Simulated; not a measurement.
Single-point calculation, with input and output: Zr$_{4}$W$_{5}$H

System: Zr$_{4}$W$_{5}$H (slab, 10 atoms in the cell).
Method: DFT PBE, scalar-relativistic, plane waves, PAW, no spin polarisation.

The structure derives from an entry of the Crystallography Open Database. It belongs to a series of runs on one base structure; here: H at a top W site. Figures and captions count atoms from 1; the log counts them from 0 in places.

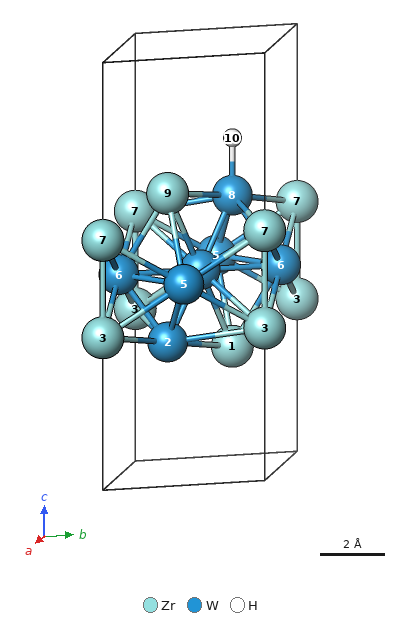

*The structure (ball-and-stick view of the cell of the calculation, with the vacuum cut short, seen slightly off an axis; atoms are numbered from 1 in the order of the input).*

The input
```yaml
crystal:
  lattice:
    - [5.38461814, 0.0, 0.0]
    - [-2.69230907, 4.6632161, 0.0]
    - [0.0, 0.0, 24.8956529426]
  atoms:
    - { symbol: Zr, position: [0.3333333333, 0.6666666666, 0.3615088956] }
    - { symbol: W, position: [0.6666666667, 0.3333333333, 0.3835836504] }
    - { symbol: Zr, position: [0.0, 0.0, 0.4056583958] }
    - { symbol: W, position: [0.4993647993, 0.5006352007, 0.4680185819] }
    - { symbol: W, position: [0.0012704014, 0.5006352007, 0.4680185819] }
    - { symbol: W, position: [0.4993647993, -0.0012704015, 0.4680185819] }
    - { symbol: Zr, position: [0.0, 0.0, 0.5305729981] }
    - { symbol: W, position: [0.3333333333, 0.6666666666, 0.5552534901] }
    - { symbol: Zr, position: [0.6666666667, 0.3333333333, 0.574125704] }
    - { symbol: H, position: [0.3333333333, 0.6666666666, 0.6288637039] }
basis:
  ecutwfc: 600.0
  fft_grid_basis: typed
kpoints:
  mp_grid: { grid: [15, 15, 1] }
hamiltonian:
  xc: pbe
  pseudopotentials: { kind: paw }
scf:
  occupations: { method: gaussian, width: 0.1 }
output:
  forces: true
  eigenvalues: true
  band_densities:
    - { e_range: [-2.0, -1.0] }
    - { e_range: [-1.0, -0.5] }
    - { e_range: [-0.5, -0.25] }
    - { e_range: [-0.25, 0.0] }
    - { e_range: [0.0, 0.25] }
    - { e_range: [0.25, 0.5] }
    - { e_range: [0.5, 1.0] }
    - { e_range: [1.0, 1.5] }
  band_residual_tolerance: 1.0e-05
  write_potential: true
  elf: true
  write_density: true
  volumetric_format: npy
efield:
  axis: 3
  dipole_correction: true
  ramp_width: 0.04
checkpoint:
  read: start.run
  write: ck
  compress: false
  write_wavefunctions: false
  write_every: 100000
```

Machine: 2 threads of Arm Neoverse N1, 98 GiB of memory available, shared host.

Launch command:
```bash
dft run input.yaml --threads 2 --pin off --max-ram 4423MiB --backend cpu --events-out ev --progress --plain --runs-dir out
```

Output
```
Warning: checkpoint.read: spin treatment differs: saved collinear, current unpolarized; the saved charge density seeds this run and the saved magnetisation is not carried: this deck is unpolarised; the saved density holds an absolute magnetisation of 1.1e-4 μB; saved orbitals and DFT+U occupations are not carried; the saved PAW projector densities are carried summed over spin
Engine: dft, aarch64-unknown-linux-gnu
Pseudopotentials: kind: paw
Pseudopotential: Zr, paw, valence charge 12, recommended cutoff 420 eV (normal), Zr.paw
Pseudopotential: W, paw, valence charge 14, recommended cutoff 420 eV (normal), W.paw
Pseudopotential: H, paw, valence charge 1, recommended cutoff 420 eV (normal), H.paw
Functional definition: PBE
  parameter kappa = 0.804
  parameter beta = 0.06672455060314922
  exchange = pbe_x(kappa = kappa, mu = beta*pi^2/3)
  correlation = pbe_c(beta = beta)
Crystal: 10 atoms, lattice volume = 625.121 Å³
Basis set: ecut = 600 eV, 20859 PW (Γ), exchange–correlation on 90×90×400 points (8 copies of the dense FFT grid, shifted against one another)
Bands: 72, of which v1, the nominal top of the filled ones, is band 60 counted from 1 (59 counted from 0)
Symmetry: 6 space group operations
Space group: P3m1 (ITA 156), of the structure as read, at distance tolerance 8.6e-5 Å
k-points: 27 of 225 (time reversal used)
Non-local potential: Zr, projectors of the file, l = 0: 3, l = 1: 2, l = 2: 2, l = 3: 2
Non-local potential: W, projectors of the file, l = 0: 3, l = 1: 2, l = 2: 2, l = 3: 1
Non-local potential: H, projectors of the file, l = 0: 2, l = 1: 1
PAW form: soft (Blöchl's): semilocal exchange-correlation on the pseudo side does not see the compensation charge
PAW one-centre angular grid: Zr, 590 points (default); XC on 64 Gauss nodes
PAW one-centre angular grid: W, 590 points (default); XC on 64 Gauss nodes
PAW one-centre angular grid: H, 110 points (default); XC on 64 Gauss nodes
Initial density: read from a saved state, or passed on in memory by an earlier SCF of this step, an earlier step, the calling program or the single point that the run made first
Initial wavefunctions: pseudopotential atomic-orbital guess
Functional: x = pbe(κ = 0.804, μ = 0.2195149727645171), c = pbe(β = 0.06672455060314922)
iter 1 solved again at ethr=6.92e-6 eV; its pass at ethr=3.10e-3 eV (dr2=8.24e-3 eV) is discarded
SCF iter   1: F=—  HF=-68669.873205 eV  |F-HF|=—  |Δ(HF+E_count)|=         —  Δρ=2.91e-4  dr2=3.88e-3  ethr=6.92e-6  p=-0.143 e·Å  D=-4.13e-2 V/Å  ΔV_dip=1.03 eV  dr2_dipole=1.19e-3  V_vac-E_F(+/−)=4.19/3.17 eV  ⟨swp⟩=3.4  Hψ=12293  notcnv=0
efield: sawtooth ramp at fractional position 0.9800 (handed on by an earlier solve), width 0.0400; the density the first Hamiltonian is built on has a dipole p = -0.143 e·Å; the dipole correction subtracts the counter field D = -4.13e-2 V/Å, which shifts the + side's vacuum level by +1.03 eV against the − side's; the planar-averaged density in the ramp window peaks in size at 8.6e-8 e/Å³
preconditioner: auto → LDOS  [metal: Δε(μ)=0.008 eV  Ē_g=3.476 eV  σ=0.100 eV  W_gap=0.05  n_scr=94 (ndim 8)  ℏωp=10.2 eV  f_vac=0.635  D(μ)=7.86/eV (n_scr^D=40)  β→1.0]
SCF iter   2: F=—  HF=-68669.872944 eV  |F-HF|=—  |Δ(HF+E_count)|=   2.61e-4  Δρ=1.95e-4  dr2=5.51e-4  ethr=3.26e-6  p=-0.139 e·Å  D=-4.03e-2 V/Å  ΔV_dip=1.00 eV  dr2_dipole=1.59e-5  V_vac-E_F(+/−)=4.19/3.19 eV  ⟨swp⟩=2.0  Hψ=2329  notcnv=0
SCF iter   3: F=—  HF=-68669.872926 eV  |F-HF|=—  |Δ(HF+E_count)|=   1.80e-5  Δρ=1.16e-4  dr2=2.67e-4  ethr=4.63e-7  p=-0.139 e·Å  D=-4.02e-2 V/Å  ΔV_dip=1.00 eV  dr2_dipole=8.35e-7  V_vac-E_F(+/−)=4.19/3.19 eV  ⟨swp⟩=2.0  Hψ=2562  notcnv=0
SCF iter   4: F=—  HF=-68669.872900 eV  |F-HF|=—  |Δ(HF+E_count)|=   2.53e-5  Δρ=4.07e-5  dr2=3.66e-5  ethr=2.24e-7  p=-0.138 e·Å  D=-4.00e-2 V/Å  ΔV_dip=1.00 eV  dr2_dipole=1.74e-6  V_vac-E_F(+/−)=4.19/3.20 eV  ⟨swp⟩=2.0  Hψ=2150  notcnv=0
SCF iter   5: F=—  HF=-68669.872328 eV  |F-HF|=—  |Δ(HF+E_count)|=   5.73e-4  Δρ=8.21e-6  dr2=1.88e-6  ethr=3.08e-8  p=-0.138 e·Å  D=-3.99e-2 V/Å  ΔV_dip=0.99 eV  dr2_dipole=2.58e-7  V_vac-E_F(+/−)=4.19/3.20 eV  ⟨swp⟩=2.0  Hψ=2570  notcnv=0
SCF iter   6: F=—  HF=-68669.872328 eV  |F-HF|=—  |Δ(HF+E_count)|=   5.47e-9  Δρ=3.57e-6  dr2=2.89e-7  ethr=1.58e-9  p=-0.137 e·Å  D=-3.98e-2 V/Å  ΔV_dip=0.99 eV  dr2_dipole=4.87e-9  V_vac-E_F(+/−)=4.19/3.20 eV  ⟨swp⟩=2.3  Hψ=2623  notcnv=0
SCF iter   7: F=-68669.872328 eV  HF=-68669.872328 eV  |F-HF|=3.46e-8  |Δ(HF+E_count)|=   9.07e-8  Δρ=1.90e-6  dr2=5.95e-8  ethr=8.40e-11  p=-0.137 e·Å  D=-3.97e-2 V/Å  ΔV_dip=0.99 eV  dr2_dipole=3.95e-9  V_vac-E_F(+/−)=4.19/3.20 eV  ⟨swp⟩=25.0  Hψ=18158  notcnv=0
SCF 1 converged in 7 iterations: F = -68669.872328 eV  dr2 = 5.95e-8
  greatest PAW one-centre occupation: 1.000 electrons in one spin orbital (limit 2), on the W atom at site 1 (counted from 0), in its partial waves of l = 0
```

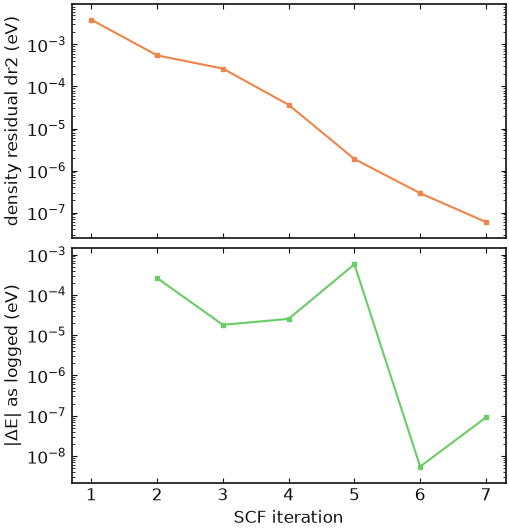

*Convergence of the self-consistent field: density residual dr2 and size of the energy change against the SCF iteration.*

The residual falls at every step.

```
NSCF: frozen V_eff on 27 k-points
efield: sawtooth ramp at fractional position 0.9800 (kept from the solve that this one continues, or follows in the run), width 0.0400; the density the first Hamiltonian is built on has a dipole p = -0.137 e·Å; the dipole correction subtracts the counter field D = -3.97e-2 V/Å, which shifts the + side's vacuum level by +0.99 eV against the − side's; the planar-averaged density in the ramp window peaks in size at 8.4e-8 e/Å³
WARN: The input density's exchange-correlation potential varies sharply where the density is thin. Do not read a vacuum level from v_tot or v_xc, or from such a field of the output density. On a cell that repeats whose density bears no net charge and no dipole along the vacuum's axis use v_es (v_loc + v_h of the components); under efield.dipole_correction with no amplitude use v_es + v_field, which holds any external_charges[].barrier, or the levels of the report's work_function block, which leave it out; under a non-zero efield.amplitude the vacuum is tilted and has no level; on a cell that repeats and bears such a dipole with no correction it is tilted too, and efield.dipole_correction with no amplitude gives each side of its ramp a level where efield: is served; in a cell that repeats whose density bears a net charge (total_charge, or a fill off its count) it is curved and has none; of a slab under crystal.periodic whose density bears no net charge use v_es, which has a level on each side, short of where the two are joined; of another it falls or rises all the way out and has none; of a slab beside external_charges read slab_vacuum_level instead, which it has where they leave it neutral. The grid or the basis barely resolves most such structure, and the values can differ between equally converged runs; as a rule a tighter scf.convergence.dr2_threshold does not remove it. Where the density itself ripples (under the LDA too) a higher basis.ecutwfc lessens it. The files hold the spikes' plane waves up to the density's cutoff. Files: v_tot and the like, and their columns of v_z.tsv (output.write_potential); v_xc and the like, and their columns of v_comp_z.tsv (output.write_potential_components); where files of the output density stand in their place, no point of their own thin density is over the threshold below, and this is of outcome.potential() and, of a run that writes arrays (npy), the arrays of these names. Measured: with its Gaussian average of σ = 0.25 Å subtracted twice, the exchange-correlation potential is over 0.1 eV at 6 of the grid points where the equally averaged density (valence and model cores) is under 1e-3 e/Å³, and 0.181 eV at the most among them, at an averaged density of 1.2e-7 e/Å³. See output.write_potential in the manual, Limitations
SCF converged after 7 iterations
Free energy (F): -68669.872328 eV
Harris-Foulkes:  -68669.872328 eV  (|F-HF|=3.46e-8)
Internal energy: -68669.833393 eV  (E = F + TS)
E sigma→0 (E₀):  -68669.852860 eV
Entropy (-TS):   -0.038935 eV (-3.893 meV/atom)
Fermi energy:    2.276898 eV
Dipole field:    D = -0.039695 V/Å  (p = -0.137133 e·Å, saw-weighted, corrected)
Work function:   Φ+ = 4.1913 eV   Φ− = 3.2031 eV
Levels:          The Fermi level and band energies are counted from a zero that moves with the ramp; work functions are not
--- Per-component energies (eV) ---
  E_band       = -2744.420974
  E_kinetic    = 3576.728938
  E_local      = -124795.318068  (includes V_loc(G=0)·N_el)
  E_nonlocal   = 329.761151
  E_hartree    = 60524.958174
  E_xc         = -1980.025857
  E_vxc        = -1955.486223  (∫ρ·V_xc dr)
  E_paw        = -54628.977830  (= ΣΔE_a)
  E_vpaw       = -946.461627  (= ΣTr[D̂ρ^β])
  E_aug_tail   = -0.000160  (compensation charges beyond the density's cutoff)
  E_efield     = 0.002722  (sawtooth field / dipole correction)
  E_vefield    = -3.560361  (∫n·V_field dr)
  E_ewald      = 48303.037538
  E_smearing   = -0.038935  (= −TS)
  E_closure    = -0.000000  (closes the sum)
  Σ components = -68669.872328   (vs F -68669.872328, Δ=0.00e0)
--- Forces (eV/Å), atoms counted from 1 ---
  atom   1  Zr    -0.00000000     0.00000000     0.36728183
  atom   2  W      0.00000000    -0.00000000    -0.17544872
  atom   3  Zr     0.00000000    -0.00000000    -0.26416308
  atom   4  W      0.01351535    -0.00780309     0.01023360
  atom   5  W     -0.01351535    -0.00780309     0.01023360
  atom   6  W     -0.00000000     0.01560619     0.01023360
  atom   7  Zr    -0.00000000     0.00000000     0.01548513
  atom   8  W     -0.00000000     0.00000000     0.02079342
  atom   9  Zr     0.00000000    -0.00000000     0.01297334
  atom  10  H     -0.00000000    -0.00000000    -0.00756775
  max |Σ_I F_I| component: 5.50e-5 eV/Å
--- Band table (eV; the first three rows and the last of 27) ---
  k-point 0: bands = ["-71.3336", "-71.2417", "-71.1825", "-71.1825", "-71.1609", "-46.8707", "-46.8672", "-46.4019", "-46.3539", "-36.5611", "-35.9094", "-35.9094", "-35.8755", "-35.6804", "-35.6804", "-35.5312", "-35.4505", "-35.4505", "-35.1651", "-35.1651", "-35.1645", "-35.0391", "-34.9465", "-34.9465", "-25.0184", "-24.9778", "-24.8595", "-24.8595", "-24.8567", "-24.8567", "-24.6480", "-24.3804", "-24.3804", "-24.3290", "-24.3290", "-24.3130", "-5.1318", "-2.8340", "-2.4316", "-2.0402", "-2.0402", "-1.9947", "-1.2690", "-0.5467", "-0.5467", "-0.3953", "0.0259", "0.0259", "1.0495", "1.0495", "1.2678", "1.3993", "1.3993", "1.5416", "1.5416", "1.7277", "1.7277", "2.2911", "2.4735", "2.5305", "2.6557", "2.6557", "2.9144", "2.9144", "3.2179", "3.2179", "3.8567", "3.8567", "3.8598", "3.9887", "3.9887", "4.3847"]
  k-point 1: bands = ["-71.3327", "-71.2419", "-71.1835", "-71.1825", "-71.1606", "-46.8706", "-46.8671", "-46.4020", "-46.3539", "-36.5516", "-35.9105", "-35.9031", "-35.8715", "-35.6841", "-35.6794", "-35.5292", "-35.4505", "-35.4504", "-35.1701", "-35.1662", "-35.1650", "-35.0397", "-34.9575", "-34.9491", "-25.0186", "-24.9782", "-24.8598", "-24.8591", "-24.8569", "-24.8565", "-24.6466", "-24.3817", "-24.3801", "-24.3304", "-24.3286", "-24.3120", "-5.0851", "-2.7935", "-2.4123", "-2.0338", "-2.0063", "-1.9727", "-1.2565", "-0.6109", "-0.5324", "-0.3561", "0.0220", "0.0380", "1.0425", "1.0461", "1.2288", "1.3388", "1.3419", "1.5561", "1.6188", "1.6954", "1.7091", "2.2622", "2.4061", "2.5236", "2.6271", "2.6689", "2.9116", "2.9209", "3.2143", "3.2169", "3.7632", "3.8336", "3.9009", "3.9736", "3.9762", "4.3348"]
  k-point 2: bands = ["-71.3300", "-71.2426", "-71.1862", "-71.1825", "-71.1599", "-46.8705", "-46.8670", "-46.4022", "-46.3541", "-36.5238", "-35.9140", "-35.8850", "-35.8597", "-35.6938", "-35.6760", "-35.5241", "-35.4504", "-35.4503", "-35.1871", "-35.1710", "-35.1650", "-35.0417", "-34.9879", "-34.9561", "-25.0194", "-24.9793", "-24.8607", "-24.8585", "-24.8575", "-24.8555", "-24.6429", "-24.3852", "-24.3794", "-24.3333", "-24.3276", "-24.3099", "-4.9478", "-2.6767", "-2.3619", "-2.0116", "-1.9076", "-1.9073", "-1.2167", "-0.7298", "-0.4900", "-0.3050", "0.0082", "0.0742", "0.9683", "1.0250", "1.1512", "1.2360", "1.2729", "1.4912", "1.6254", "1.6706", "1.7584", "2.1557", "2.2416", "2.5231", "2.5602", "2.7207", "2.8823", "2.8979", "3.1974", "3.2536", "3.6096", "3.7483", "3.9380", "3.9456", "4.0295", "4.3417"]
  k-point 26: bands = ["-71.3012", "-71.2562", "-71.2050", "-71.1825", "-71.1568", "-46.8696", "-46.8662", "-46.4040", "-46.3552", "-36.1639", "-36.0736", "-35.7528", "-35.6981", "-35.6771", "-35.6742", "-35.4916", "-35.4915", "-35.4353", "-35.3359", "-35.3334", "-35.2138", "-35.0895", "-35.0651", "-35.0522", "-25.0243", "-24.9863", "-24.8768", "-24.8754", "-24.8526", "-24.8381", "-24.6156", "-24.4037", "-24.3806", "-24.3376", "-24.3168", "-24.3052", "-2.9580", "-2.7526", "-1.4996", "-1.4436", "-1.3539", "-1.0884", "-0.8900", "-0.8390", "-0.5026", "-0.3789", "-0.3332", "0.0605", "0.2066", "0.6192", "0.6636", "0.7932", "0.9488", "1.0366", "1.2510", "1.2775", "1.3115", "1.6856", "1.8049", "1.9192", "2.4519", "2.5915", "2.7757", "3.0101", "3.2447", "3.4974", "3.6516", "3.9918", "4.0361", "4.1194", "4.2615", "4.3458"]
--- Band densities, each state counted as filled ---
  window                                       electrons  max residual (eV)  cut levels
  e_range: [-2, -1]                            12.257778             3.3e-9           0
  e_range: [-1, -0.5]                           6.488889             3.3e-9           0
  e_range: [-0.5, -0.25]                        2.648889             3.5e-9           0
  e_range: [-0.25, 0]                           1.386667             4.0e-9           0
  e_range: [0, 0.25]                            2.808889             3.4e-6           0
  e_range: [0.25, 0.5]                          3.422222             3.5e-6           0
  e_range: [0.5, 1]                             3.751111             3.2e-6           0
  e_range: [1, 1.5]                             6.168889             4.4e-6           0
```

File band_densities.tsv
```
# window	n_electrons	max_residual_ev	n_cut_levels
# fermi_ev = 2.276898
# range_zeros_ev = 2.276898
# range_zeros_ev: from where a range's energies are measured, in spin up and in spin down where the run solves two channels
e_range_-2_-1	12.257778	3.260e-9	0
e_range_-1_-0.5	6.488889	3.340e-9	0
e_range_-0.5_-0.25	2.648889	3.520e-9	0
e_range_-0.25_0	1.386667	4.050e-9	0
e_range_0_0.25	2.808889	3.440e-6	0
e_range_0.25_0.5	3.422222	3.535e-6	0
e_range_0.5_1	3.751111	3.183e-6	0
e_range_1_1.5	6.168889	4.350e-6	0
```

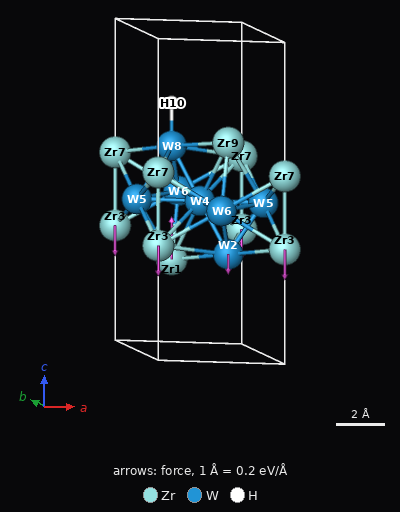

*Forces on the atoms as pink arrows (ball-and-stick view of the cell of the calculation, with the vacuum cut short, seen slightly off an axis; atoms are numbered from 1 in the order of the input); the smallest are left out.*

The largest act on Zr1 (0.37 eV/Å); Zr3 (0.26 eV/Å); W2 (0.18 eV/Å). The geometry is not a stationary point of this energy.

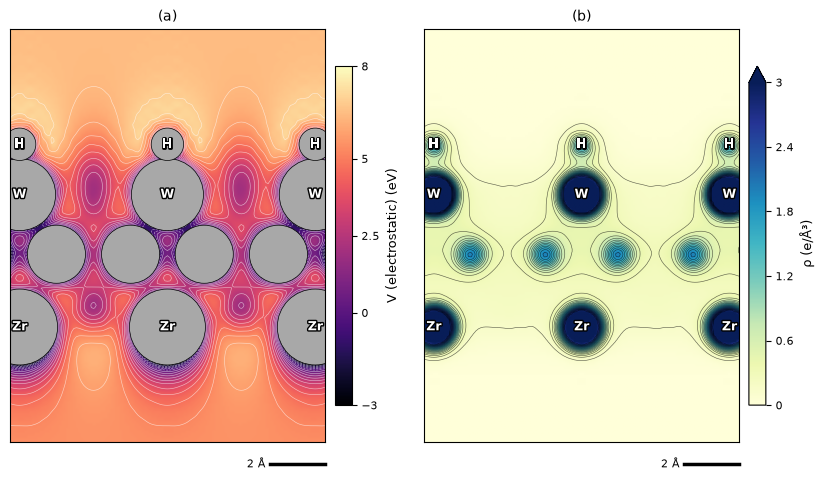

*(a) electrostatic potential energy of an electron; (b) valence electron density on the (010) plane of the calculation cell, a cut from vacuum to vacuum. Grey discs, where drawn, cover atomic cores.*

The section cuts through Zr, W and H sites. W–H (1.83 Å): the density is about 1 e/Å³ at the midpoint, with its minimum of 0.64 e/Å³ about 1.2 Å from W. The density dies away to nearly zero in the vacuum. In a PAW calculation such maps are meaningful between the atoms, not at the nuclei.

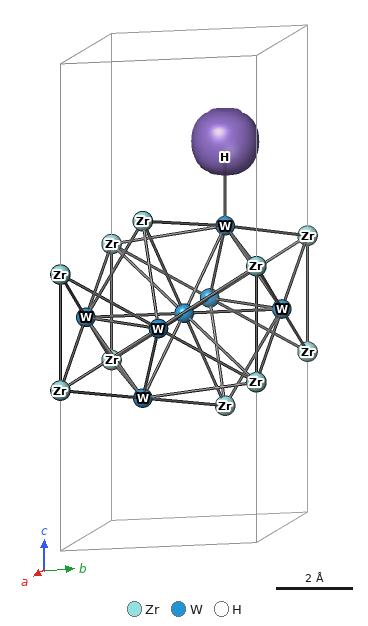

*Isosurface of the ELF at 0.9 (purple), seen slightly off an axis. Core shells and regions of very low density are left out. Sticks mark near contacts.*

Counts are for one cell; the picture repeats the cell along the surface. Profiles from the grid: W–H (1.83 Å): the ELF climbs to about 1 towards the hydrogen, as it does in any bond to H. W–W (2.62 Å): the ELF is about 0.35 at the midpoint (no shared electron pair).

Key numbers

| quantity | value |
| --- | --- |
| outcome | converged |
| electrons treated | 119 |
| free energy | −68669.8723 eV |
| work function, top face | 4.19 eV |
| work function, bottom face | 3.20 eV |
| Fermi energy | 2.277 eV |
| gap on the k-point mesh | none (metallic) |
| work function (upper face) | 4.19 eV |
| largest force (length of the vector) | 0.367 eV/Å |
| wall time | 8.7 min (CPU time 17 min) |
| peak memory | 2.6 GiB |

Warnings of the run: the exchange-correlation potential is rough where the density is thin. Spin–orbit coupling is left out, which matters for W.
